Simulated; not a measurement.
# Magnons of Cr₄InCuSe₈

Cr₄InCuSe₈ (space group F4̄3m, No. 216); a = 10.639 Å. Magnons computed with PBE with a Hubbard term (U − J = 3.5 eV on Cr and 6.0 eV on Cu, a chosen value on which the result depends), from exchange couplings between the atomic moments.

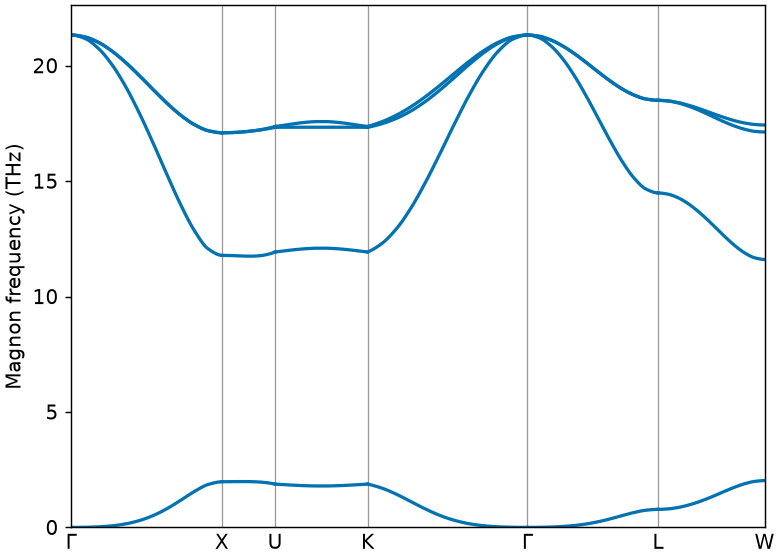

The order computed is ferromagnetic, with moments of 3.16 μB on Cr. Of the magnetic orders that were compared for this material it has the lowest energy; the real crystal may still order differently. Four branches, one for each magnetic atom of the cell, reach up to 21.33 THz, at Γ. From Γ towards X the energy starts as the square of the wavevector, as it should in a ferromagnet. Spin–orbit coupling, which would open a small gap at Γ, is left out.

The run (SCF, exchange couplings and bands, from a saved state, PBE+U, spin-polarised, Cr4InCuSe8, 14 atoms, k-mesh 4×4×4, cutoff 420 eV) took 41 min on 4 threads of Arm Neoverse V2, shared host. The earlier runs whose files it reads are not counted.
